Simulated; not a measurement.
# Infrared and Raman spectrum of MgO from first principles

MgO, hexagonal, space group P6₃mc (No. 186); a = 3.303 Å and c = 5.020 Å. Zone-centre modes computed with PBEsol by linear response, at the computed lattice constants. Each line is drawn with a width of 6 cm⁻¹, chosen for the plot; the lines are those of transverse modes, and the longitudinal ones of polar modes lie higher.

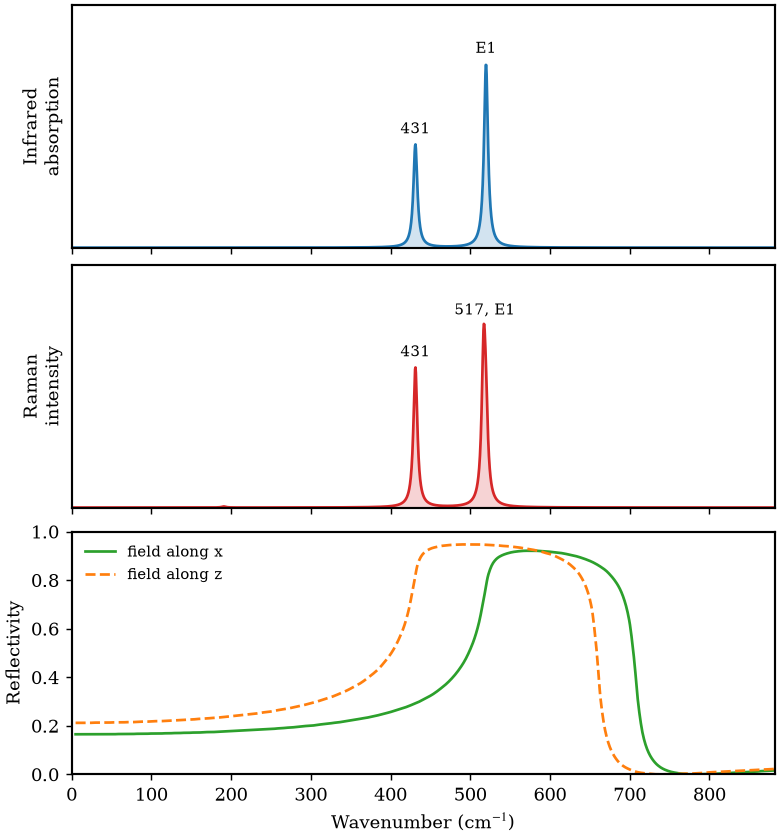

The primitive cell has four atoms, so there are 9 optical modes at the zone centre; they fall on six frequencies. In the infrared spectrum the E1 mode at 519.8 cm⁻¹ is the strongest. The strongest Raman line is the one at 516.9 cm⁻¹. The crystal lacks a centre of inversion, which lets modes appear in both spectra: 431 and 520 cm⁻¹. The modes at 430 and 517 cm⁻¹ have next to no strength in either spectrum. With the field along x more than 80 % of the light is reflected from about 520 to 680 cm⁻¹: the reststrahlen band. The reflectivity treats each mode as an oscillator whose damping is assumed to be 2 % of its frequency.

```
frequency (cm⁻¹)  modes  infrared (strongest = 100)  Raman (strongest = 100)
           190.8      2                           0                      0.7
           430.0      1                           0                        0
           431.2      1                          56                       94
           516.9      2                           0                      100
           517.1      1                           0                        0
           519.8      2                         100                       43
```

This is not the usual form of MgO, which has the space group Fm3̄m.

The run (DFPT phonons and Raman tensors, PBEsol, MgO, 4 atoms, k-mesh 9×9×6, cutoff 420 eV) took 2.2 min on 4 threads of Arm Neoverse V2, shared host.
